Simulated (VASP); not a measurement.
# How PAW data sets and SCF solver change a VASP run on GaP, part 2 of 2

A convergence test on GaP: the PAW data sets and SCF solver. The series runs use r2SCAN. The start is a cell from a database of measured crystal structures.

VASP 6.6.1, plane waves and PAW; the level of theory is named at each step.

Still holding for the runs below: Spin-orbit coupling is off here; it would split degenerate levels.

So far, gap on the k-mesh (eV): step 2 (PAW data sets, setting minimal 64: Ga P, PAW datasets [Ga, P]) 1.89; step 8 (SCF solver, setting ALGO = Normal) 1.85.

## (9) SCF solver: ALGO = Fast

Level of this step: r2SCAN; plane waves and PAW (Ga_d, P) (VASP).

Contents of INCAR:

```
SYSTEM = GaP
PREC = Accurate
ENCUT = 400
EDIFF = 1E-06
NELM = 100
ISMEAR = -1
SIGMA = 0.05
LREAL = .FALSE.
ALGO = Fast
METAGGA = R2SCAN
LASPH = .TRUE.
NBANDS = 15
LORBIT = 11
LWAVE = .FALSE.
LCHARG = .FALSE.
KPAR = 2
ISIF = 2
```

Contents of POSCAR:

```
GaP
1.0
    0.0000000000      2.7252500000      2.7252500000
    2.7252500000      0.0000000000      2.7252500000
    2.7252500000      2.7252500000      0.0000000000
Ga P
1 1
Direct
    0.0000000000      0.0000000000      0.0000000000
    0.2500000000      0.2500000000      0.2500000000
```

Contents of KPOINTS:

```
Automatic mesh
0
Gamma
7 7 7
0 0 0
```

Potentials, in the order of the species: Ga_d and P (PBE family, release 64).

The run is started by

```sh
$ mpirun -np 2 vasp_std
```

Output:

```text
[... set-up lines as in an earlier step ...]
 entering main loop
       N       E                     dE             d eps       ncg     rms          rms(c)
[... 5 cycles as in an earlier step ...]
RMM:   6    -0.214627301941E+02    0.22743E+01   -0.57856E-01   869   0.904E+00    0.329E+00
RMM:   7    -0.214534254880E+02    0.93047E-02   -0.18220E-01   784   0.321E+00    0.145E+00
RMM:   8    -0.214579618786E+02   -0.45364E-02   -0.25481E-02   907   0.125E+00    0.695E-01
RMM:   9    -0.214577821351E+02    0.17974E-03   -0.40815E-03   840   0.676E-01    0.178E-01
RMM:  10    -0.214576188378E+02    0.16330E-03   -0.68654E-04   951   0.253E-01    0.783E-02
RMM:  11    -0.214576274696E+02   -0.86318E-05   -0.10822E-04   978   0.102E-01    0.638E-02
RMM:  12    -0.214576395184E+02   -0.12049E-04   -0.34011E-05   844   0.545E-02    0.119E-02
RMM:  13    -0.214576388450E+02    0.67342E-06   -0.87315E-06   878   0.326E-02
   1 F= -.21457639E+02 E0= -.21457639E+02  d E =-.457425E-09
```

It took 38 s on 2 MPI ranks of AMD EPYC 7R43, shared host; peak memory 0.24 GiB.

OUTCAR, selected parts (step 9):

```text
  Total       -0.0807335     -0.0807335     -0.0807335      0.0000000     -0.0000000      0.0000000
  in kB       -3.1953263     -3.1953263     -3.1953263      0.0000000     -0.0000000      0.0000000
  external PRESSURE =      -3.1953263 kB  Pullay stress =       0.0000000 kB

 POSITION                                       TOTAL-FORCE (eV/Angst)
 -----------------------------------------------------------------------------------
      0.00000      0.00000      0.00000         0.000000      0.000000      0.000000
      1.36262      1.36262      1.36262        -0.000000     -0.000000     -0.000000
 -----------------------------------------------------------------------------------
    total drift:                               -0.000003     -0.000003     -0.000003

  FREE ENERGIE OF THE ION-ELECTRON SYSTEM (eV)
  ---------------------------------------------------
  free  energy   TOTEN  =       -21.4576388450 eV

  energy  without entropy=      -21.4576388445  energy(sigma->0) =      -21.45763884

[... 2 parts as in an earlier step ...]

[... 1 further part left out ...]
[key lines of the parts left out:]
E-fermi :   5.3733
```

Against the first of the series the energy stays within 0.01 meV an atom; the pressure moves by -0.07 GPa, after 13 cycles in 38 s.

## (10) SCF solver: ALGO = VeryFast

Edit INCAR of step 9 so:

```diff
@@ -8,3 +8,3 @@
 LREAL = .FALSE.
-ALGO = Fast
+ALGO = VeryFast
 METAGGA = R2SCAN
```

POSCAR is that of step 9.

KPOINTS is that of step 9.

The run is started by

```sh
$ mpirun -np 2 vasp_std
```

Output:

```text
[... set-up lines as in an earlier step ...]
 entering main loop
       N       E                     dE             d eps       ncg     rms          rms(c)
RMM:   1    -0.787140962319E+01   -0.78714E+01   -0.67615E+03   300   0.139E+03
RMM:   2    -0.134324349159E+02   -0.55610E+01   -0.10414E+03   300   0.236E+02
RMM:   3    -0.177437301478E+02   -0.43113E+01   -0.85880E+01   300   0.990E+01
RMM:   4    -0.210464909655E+02   -0.33028E+01   -0.27803E+01   300   0.559E+01
[...]
RMM:  18    -0.214576164986E+02   -0.54771E-06   -0.88181E-05   835   0.998E-02    0.368E-02
RMM:  19    -0.214576370104E+02   -0.20512E-04   -0.21164E-05   922   0.444E-02    0.169E-02
RMM:  20    -0.214576361894E+02    0.82101E-06   -0.34637E-06   740   0.208E-02
   1 F= -.21457636E+02 E0= -.21457636E+02  d E =-.456411E-09
```

It took 52 s on 2 MPI ranks; peak memory 0.23 GiB; 1.7 min of CPU time.

OUTCAR, selected parts (step 10):

```text
  Total       -0.0462869     -0.0462869     -0.0462869      0.0000000      0.0000000     -0.0000000
  in kB       -1.8319749     -1.8319749     -1.8319749      0.0000000      0.0000000     -0.0000000
  external PRESSURE =      -1.8319749 kB  Pullay stress =       0.0000000 kB

 POSITION                                       TOTAL-FORCE (eV/Angst)
 -----------------------------------------------------------------------------------
      0.00000      0.00000      0.00000        -0.000000     -0.000000     -0.000000
      1.36262      1.36262      1.36262         0.000000      0.000000      0.000000
 -----------------------------------------------------------------------------------
    total drift:                               -0.000003     -0.000003     -0.000003

  FREE ENERGIE OF THE ION-ELECTRON SYSTEM (eV)
  ---------------------------------------------------
  free  energy   TOTEN  =       -21.4576361894 eV

  energy  without entropy=      -21.4576361889  energy(sigma->0) =      -21.45763619

[... 2 parts as in an earlier step ...]

[... 1 further part left out ...]
[key lines of the parts left out:]
E-fermi :   5.3715
```

Against the first of the series the energy stays within 0.01 meV an atom; the pressure moves by +0.07 GPa, after 20 cycles in 52 s.

## (11) SCF solver: ALGO = All

Edit INCAR of step 10 so:

```diff
@@ -8,3 +8,3 @@
 LREAL = .FALSE.
-ALGO = VeryFast
+ALGO = All
 METAGGA = R2SCAN
```

POSCAR is that of step 10.

KPOINTS is that of step 10.

The run is started by

```sh
$ mpirun -np 2 vasp_std
```

Output:

```text
[... set-up lines as in an earlier step ...]
 entering main loop
       N       E                     dE             d eps       ncg     rms           ort
DAV:   1     0.615265260156E+02    0.61527E+02   -0.80555E+03   300   0.179E+03
DAV:   2    -0.176469879091E+02   -0.79174E+02   -0.75297E+02   300   0.297E+02
DAV:   3    -0.236326400629E+02   -0.59857E+01   -0.59618E+01   300   0.663E+01
DAV:   4    -0.237352242531E+02   -0.10258E+00   -0.10256E+00   300   0.939E+00
DAV:   5    -0.237370361139E+02   -0.18119E-02   -0.18118E-02   300   0.111E+00
SDA:   6    -0.212009374773E+02    0.25361E+01   -0.18118E-02   300   0.113E+01   0.000E+00
 gam= 0.000 g(H,U,f)=  0.863E+00 0.267E+00 0.602E-10 ort(H,U,f) = 0.000E+00 0.000E+00 0.000E+00
 gam= 0.000 trial= 0.400  step=  0.3493 mean=  0.4000
CGA:   7    -0.213979124603E+02   -0.19697E+00   -0.19728E+00   300   0.200E+00   0.590E-02
 gam= 0.177 g(H,U,f)=  0.155E+00 0.451E-01 0.342E-10 ort(H,U,f) =-0.952E-01 0.101E+00 0.800E-10
 gam= 0.177 trial= 0.395  step=  0.4788 mean=  0.3949
[...]
gam= 0.307 trial= 0.495  step=  1.1731 mean=  0.4945
SDA:  15    -0.214576366307E+02   -0.18601E-05   -0.41873E-05   300   0.109E-04  -0.686E-05
 gam= 0.000 g(H,U,f)=  0.105E-04 0.305E-06 0.232E-14 ort(H,U,f) =-0.593E-05-0.926E-06-0.745E-14
 gam= 0.000 trial= 0.562  step=  0.3483 mean=  0.5624
CGA:  16    -0.214576382612E+02   -0.16305E-05   -0.18897E-05   300   0.160E-05   0.242E-05
 gam= 0.148 g(H,U,f)=  0.135E-05 0.248E-06 0.162E-14 ort(H,U,f) = 0.216E-05 0.262E-06 0.194E-14
 gam= 0.148 trial= 0.541  step=  0.3290 mean=  0.5410
SDA:  17    -0.214576384816E+02   -0.22036E-06   -0.32219E-06   300   0.728E-06   0.961E-06
 gam= 0.000 g(H,U,f)=  0.566E-06 0.162E-06 0.993E-15 ort(H,U,f) = 0.730E-06 0.230E-06 0.150E-14
 gam= 0.000 trial= 0.520  step=  3.0363 mean=  0.5198
  continued last = 1.754  step=  1.1509 harm=  3.0363 4th-ord=  1.1509
  continued last = 1.169  step=  1.0299 harm=  1.0810 4th-ord=  1.0299
  continued last = 0.780  step=  1.0757 harm=  1.0812 4th-ord=  1.0815 spline=  1.0757
  steps along line     -0.51977E-04   0.51977E-04   0.51977E+00   0.17542E+01   0.11695E+01   0.77965E+00
  energies along line   0.37839E-10  -0.37839E-10  -0.34600E-06  -0.28993E-06  -0.47054E-06  -0.43681E-06
 final diagonalization occupied
   1 F= -.21457638E+02 E0= -.21457638E+02  d E =-.456479E-09
```

Elapsed: 48 s, on 2 MPI ranks; peak memory 0.25 GiB; 94 s of CPU time.

Parts of OUTCAR (step 11):

```text
  Total       -0.0547426     -0.0547426     -0.0547426      0.0000000      0.0000000      0.0000000
  in kB       -2.1666407     -2.1666407     -2.1666407      0.0000000      0.0000000      0.0000000
  external PRESSURE =      -2.1666407 kB  Pullay stress =       0.0000000 kB

 POSITION                                       TOTAL-FORCE (eV/Angst)
 -----------------------------------------------------------------------------------
      0.00000      0.00000      0.00000        -0.000000      0.000000     -0.000000
      1.36262      1.36262      1.36262         0.000000     -0.000000      0.000000
 -----------------------------------------------------------------------------------
    total drift:                               -0.000003     -0.000003     -0.000003

  FREE ENERGIE OF THE ION-ELECTRON SYSTEM (eV)
  ---------------------------------------------------
  free  energy   TOTEN  =       -21.4576384816 eV

  energy  without entropy=      -21.4576384811  energy(sigma->0) =      -21.45763848

[... 2 parts as in an earlier step ...]

[... 1 further part left out ...]
[key lines of the parts left out:]
E-fermi :   5.3746
```

Against the first of the series the energy stays within 0.01 meV an atom; the pressure moves by +0.03 GPa, after 17 cycles in 48 s.

## (12) SCF solver: ALGO = Damped

Edit INCAR of step 11 so:

```diff
@@ -8,3 +8,3 @@
 LREAL = .FALSE.
-ALGO = All
+ALGO = Damped
 METAGGA = R2SCAN
```

POSCAR is that of step 11.

KPOINTS is that of step 11.

The run is started by

```sh
$ mpirun -np 2 vasp_std
```

Output:

```text
[... set-up lines as in an earlier step ...]
 entering main loop
       N       E                     dE             d eps       ncg     rms           ort
DAV:   1     0.107916509762E+03    0.10792E+03   -0.73746E+03   300   0.179E+03
DAV:   2     0.931022322214E+01   -0.98606E+02   -0.93510E+02   300   0.353E+02
DAV:   3    -0.178363140145E+02   -0.27147E+02   -0.26467E+02   300   0.142E+02
DAV:   4    -0.230023852240E+02   -0.51661E+01   -0.51143E+01   300   0.657E+01
[...]
DMP:  17    -0.214576365176E+02   -0.13835E-04   -0.49043E-05   300   0.131E-04  -0.212E-05
DMP:  18    -0.214576389610E+02   -0.24434E-05   -0.27025E-05   300   0.606E-05   0.181E-05
DMP:  19    -0.214576382656E+02    0.69541E-06   -0.77397E-06   300   0.161E-05   0.855E-06
 final diagonalization occupied
   1 F= -.21457638E+02 E0= -.21457638E+02  d E =-.462452E-09
```

The job ended after 38 s (2 MPI ranks; peak memory 0.25 GiB; 74 s of CPU time).

OUTCAR, selected parts (step 12):

```text
  Total       -0.0562988     -0.0562988     -0.0562988      0.0000000     -0.0000000      0.0000000
  in kB       -2.2282347     -2.2282347     -2.2282347      0.0000000     -0.0000000      0.0000000
  external PRESSURE =      -2.2282347 kB  Pullay stress =       0.0000000 kB

  FREE ENERGIE OF THE ION-ELECTRON SYSTEM (eV)
  ---------------------------------------------------
  free  energy   TOTEN  =       -21.4576382656 eV

  energy  without entropy=      -21.4576382652  energy(sigma->0) =      -21.45763827

[... 3 parts as in an earlier step ...]

[... 1 further part left out ...]
[key lines of the parts left out:]
E-fermi :   5.3801
```

Against the first of the series the energy stays within 0.01 meV an atom; the pressure moves by +0.03 GPa, after 19 cycles in 38 s.

## (13) SCF solver: AMIX = 0.1, BMIX = 0.01

Edit INCAR of step 12 so:

```diff
@@ -8,3 +8,3 @@
 LREAL = .FALSE.
-ALGO = Damped
+ALGO = Normal
 METAGGA = R2SCAN
@@ -17 +17,3 @@
 ISIF = 2
+AMIX = 0.1
+BMIX = 0.01
```

POSCAR is that of step 12.

KPOINTS is that of step 12.

The run is started by

```sh
$ mpirun -np 2 vasp_std
```

Output:

```text
[... set-up lines as in an earlier step ...]
 entering main loop
       N       E                     dE             d eps       ncg     rms          rms(c)
[... 5 cycles as in an earlier step ...]
DAV:   6    -0.215327929581E+02    0.22042E+01   -0.25652E-01   726   0.875E+00    0.438E+00
DAV:   7    -0.214422136756E+02    0.90579E-01   -0.33664E-01   770   0.607E+00    0.273E+00
DAV:   8    -0.214565449641E+02   -0.14331E-01   -0.79858E-02   747   0.182E+00    0.247E+00
DAV:   9    -0.214566516938E+02   -0.10673E-03   -0.34304E-03   778   0.921E-01    0.205E+00
[...]
DAV:  15    -0.214576434390E+02   -0.80595E-05   -0.87134E-05   817   0.208E-01    0.915E-02
DAV:  16    -0.214576358560E+02    0.75830E-05   -0.97556E-06   835   0.591E-02    0.664E-02
DAV:  17    -0.214576350640E+02    0.79201E-06   -0.10682E-06   398   0.189E-02
   1 F= -.21457635E+02 E0= -.21457635E+02  d E =-.455480E-09
```

The job ended after 39 s (2 MPI ranks; peak memory 0.24 GiB).

OUTCAR, selected parts (step 13):

```text
  Total       -0.1307826     -0.1307826     -0.1307826      0.0000000      0.0000000      0.0000000
  in kB       -5.1762070     -5.1762070     -5.1762070      0.0000000      0.0000000      0.0000000
  external PRESSURE =      -5.1762070 kB  Pullay stress =       0.0000000 kB

  FREE ENERGIE OF THE ION-ELECTRON SYSTEM (eV)
  ---------------------------------------------------
  free  energy   TOTEN  =       -21.4576350640 eV

  energy  without entropy=      -21.4576350635  energy(sigma->0) =      -21.45763506

[... 3 parts as in an earlier step ...]

[... 1 further part left out ...]
[key lines of the parts left out:]
E-fermi :   5.3733
```

Against the first of the series the energy stays within 0.01 meV an atom; the pressure moves by -0.27 GPa, after 17 cycles in 39 s.

## (14) SCF solver: AMIX = 0.8

Edit INCAR of step 13 so:

```diff
@@ -17,3 +17,2 @@
 ISIF = 2
-AMIX = 0.1
-BMIX = 0.01
+AMIX = 0.8
```

POSCAR is that of step 13.

KPOINTS is that of step 13.

The run is started by

```sh
$ mpirun -np 2 vasp_std
```

Output:

```text
[... set-up lines as in an earlier step ...]
 entering main loop
       N       E                     dE             d eps       ncg     rms          rms(c)
[... 5 cycles as in an earlier step ...]
DAV:   6    -0.214812287477E+02    0.22558E+01   -0.14648E+00   883   0.234E+01    0.309E+00
DAV:   7    -0.214531613112E+02    0.28067E-01   -0.27678E-01   772   0.102E+01    0.185E+00
DAV:   8    -0.214571407632E+02   -0.39795E-02   -0.19546E-02   766   0.185E+00    0.304E-01
DAV:   9    -0.214574975094E+02   -0.35675E-03   -0.15744E-03   844   0.407E-01    0.189E-01
DAV:  10    -0.214576425039E+02   -0.14499E-03   -0.11610E-04   905   0.142E-01    0.186E-02
DAV:  11    -0.214576418047E+02    0.69924E-06   -0.82932E-06   789   0.362E-02
   1 F= -.21457642E+02 E0= -.21457642E+02  d E =-.457458E-09
```

Wall time 27 s (2 MPI ranks); peak memory 0.24 GiB.

From OUTCAR (step 14):

```text
  Total       -0.1095281     -0.1095281     -0.1095281     -0.0000000     -0.0000000      0.0000000
  in kB       -4.3349813     -4.3349813     -4.3349813     -0.0000000     -0.0000000      0.0000000
  external PRESSURE =      -4.3349813 kB  Pullay stress =       0.0000000 kB

  FREE ENERGIE OF THE ION-ELECTRON SYSTEM (eV)
  ---------------------------------------------------
  free  energy   TOTEN  =       -21.4576418047 eV

  energy  without entropy=      -21.4576418042  energy(sigma->0) =      -21.45764180

[... 3 parts as in an earlier step ...]

[... 1 further part left out ...]
[key lines of the parts left out:]
E-fermi :   5.3727
```

Against the first of the series the energy stays within 0.01 meV an atom; the pressure moves by -0.18 GPa, after 11 cycles in 27 s.

## (15) SCF solver: IMIX = 1, AMIX = 0.2

Edit INCAR of step 14 so:

```diff
@@ -17,2 +17,3 @@
 ISIF = 2
-AMIX = 0.8
+IMIX = 1
+AMIX = 0.2
```

POSCAR is that of step 14.

KPOINTS is that of step 14.

The run is started by

```sh
$ mpirun -np 2 vasp_std
```

Output:

```text
[... set-up lines as in an earlier step ...]
 entering main loop
       N       E                     dE             d eps       ncg     rms          rms(c)
[... 5 cycles as in an earlier step ...]
DAV:   6    -0.215068577655E+02    0.22302E+01   -0.33168E-01   740   0.107E+01    0.393E+00
DAV:   7    -0.214740839295E+02    0.32774E-01   -0.56299E-02   705   0.170E+00    0.347E+00
DAV:   8    -0.214620789101E+02    0.12005E-01   -0.16462E-02   796   0.844E-01    0.296E+00
DAV:   9    -0.214573241356E+02    0.47548E-02   -0.70962E-03   698   0.497E-01    0.250E+00
[...]
DAV:  35    -0.214576337807E+02   -0.14839E-05   -0.80944E-08   300   0.268E-03    0.728E-03
DAV:  36    -0.214576349300E+02   -0.11493E-05   -0.52181E-08   321   0.226E-03    0.579E-03
DAV:  37    -0.214576358251E+02   -0.89512E-06   -0.41008E-08   300   0.190E-03
   1 F= -.21457636E+02 E0= -.21457636E+02  d E =-.457167E-09
```

The job ended after 72 s (2 MPI ranks; peak memory 0.24 GiB).

From OUTCAR (step 15):

```text
  Total       -0.0504938     -0.0504938     -0.0504938     -0.0000000      0.0000000     -0.0000000
  in kB       -1.9984803     -1.9984803     -1.9984803     -0.0000000      0.0000000     -0.0000000
  external PRESSURE =      -1.9984803 kB  Pullay stress =       0.0000000 kB

 POSITION                                       TOTAL-FORCE (eV/Angst)
 -----------------------------------------------------------------------------------
      0.00000      0.00000      0.00000        -0.000000     -0.000000      0.000000
      1.36262      1.36262      1.36262         0.000000      0.000000     -0.000000
 -----------------------------------------------------------------------------------
    total drift:                               -0.000003     -0.000003     -0.000003

  FREE ENERGIE OF THE ION-ELECTRON SYSTEM (eV)
  ---------------------------------------------------
  free  energy   TOTEN  =       -21.4576358251 eV

  energy  without entropy=      -21.4576358246  energy(sigma->0) =      -21.45763582

[... 2 parts as in an earlier step ...]

[... 1 further part left out ...]
[key lines of the parts left out:]
E-fermi :   5.3715
```

Against the first of the series the energy stays within 0.01 meV an atom; the pressure moves by +0.05 GPa, after 37 cycles in 72 s.

## (16) The SCF solver series as a table

This step: convergence of r2SCAN results with the solver; plane waves and PAW (VASP 6.6.1).

No new run; the numbers come from the runs before.

Differences are taken from the run with ALGO = Normal. Results of the series, by row:

```tsv
setting	status	energy less the reference (meV/atom)	pressure (GPa)	gap (eV)	SCF cycles	wall time (s)
ALGO = Normal	converged	0	-0.2511	1.85	13	33
ALGO = Fast	converged	-1.10e-4	-0.3195	1.85	13	38
ALGO = VeryFast	converged	0.001215	-0.1832	1.85	20	52
ALGO = All	converged	7.00e-5	-0.2167	1.85	17	48
ALGO = Damped	converged	1.75e-4	-0.2228	1.849	19	38
AMIX = 0.1, BMIX = 0.01	converged	0.00178	-0.5176	1.85	17	39
AMIX = 0.8	converged	-0.00159	-0.4335	1.85	11	27
IMIX = 1, AMIX = 0.2	converged	0.0014	-0.1998	1.85	37	72
```

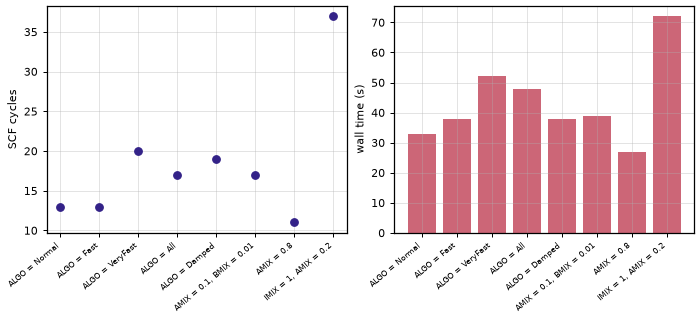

The SCF cycles and the wall time by setting.

## (17) Summary of results

```json
{
 "spread of the pressure over the PAW data sets": "1.32 GPa",
 "fewest SCF cycles": "AMIX = 0.8 (11)",
 "most SCF cycles among converged runs": "IMIX = 1, AMIX = 0.2 (37)",
 "spread of the pressure over the SCF solver": "0.334 GPa",
 "spread of the energy over the SCF solver": "0.00337 meV/atom"
}
```

In words: The choice of data set moves the pressure between -0.49 GPa (hard 64: Ga_h P_h) and 0.83 GPa (minimal 64: Ga P); the cutoffs differ too (400 and 530 eV). The gap moves by up to 0.04 eV. All SCF solvers that converged agree within 0.05 meV an atom. No setting beats the 33 s of ALGO = Normal by a fifth or more; the slowest converged run is IMIX = 1, AMIX = 0.2, at 72 s. On a shared host such times are rough. Yet the pressure of AMIX = 0.1, BMIX = 0.01 is -0.27 GPa off: EDIFF tests the energy, which is second order in the error of the density, while the stress is first order. Data sets differ in their zero of energy, so energies are not compared. Forces vanish by symmetry in this cell, so the series can't test them.

[Lines on the potential files, build, host, timing and source positions are cut from VASP's logs without a mark.]

[Logs are printed without paths, hosts, clocks, repeated set-up lines and the standing remarks that a program may print on its own settings, such as how far it seeks lower states.]

[Hosts, paths, dates, database ids (printed as entryN), source tags and the programs' standing remarks are cut or masked in the printed files.]

[A measured line is paired with the nearest computed mode of its activity, which favours agreement.]

[In band tables of VASP the shares of atoms and orbitals are scaled to a sum of 1 inside the atoms' spheres.]
